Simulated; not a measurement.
System: BN (F-43m), space group F-43m.

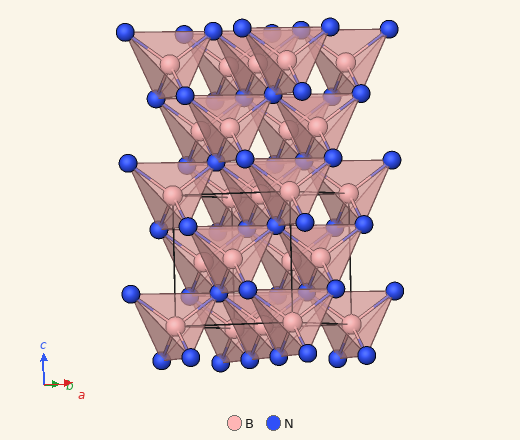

The structure (boron pink, nitrogen blue). 1×1×2 conventional cells are drawn. Some periodic images of atoms are drawn too.

Symmetry: F-43m, No. 216, cubic system. The conventional cell has a = 3.625 Å, b = 3.625 Å, c = 3.625 Å, α = 90.00°, β = 90.00°, γ = 90.00°. B has 4 N at 1.57 Å nearest. Nearest to N lie 4 B at 1.57 Å. Farther neighbours and most contacts between anions are not listed.

```xyz
2
Lattice="0.0000 1.8124 1.8124 1.8124 0.0000 1.8124 1.8124 1.8124 0.0000" Properties=species:S:1:pos:R:3 pbc="T T T"
B     0.0000    0.0000    0.0000
N     2.7186    2.7186    2.7186
```

Level of theory: DFT PBE, scalar-relativistic, plane waves, PAW. Settings: cutoff 420 eV, 10×10×10 k-mesh, fixed occupations, PAW set soft 2.

What does the calculation give for the Born charge (rows field, columns displacement)?

Neutrality makes the Born charges add up to zero. The most electronegative element, N, alone carries negative charge. Mean Born charge (rows field, columns displacement): B1 1.91, N2 -1.91 e.

Born charge (rows field, columns displacement) (e), principal values of the symmetric part by kind of site:

```csv
atom,atoms with these values,low,middle,high,mean
B1,1,1.91,1.91,1.91,1.91
N2,1,-1.91,-1.91,-1.91,-1.91
```

In full for B1:

```
1.91 0.00 0.00
0.00 1.91 0.00
0.00 0.00 1.91
```

Run time: 4.2 s on 4 threads of Intel Xeon Platinum 8375C at 2.90GHz (Ice Lake), shared host (DFPT phonons, PBE, BN, 2 atoms, k-mesh 10×10×10, cutoff 420 eV).

[Logs are printed without paths, hosts, clocks, repeated set-up lines and the standing remarks that a program may print on its own settings, such as how far it seeks lower states.]

[Hosts, paths, dates, database ids (printed as entryN), source tags and the programs' standing remarks are cut or masked in the printed files.]
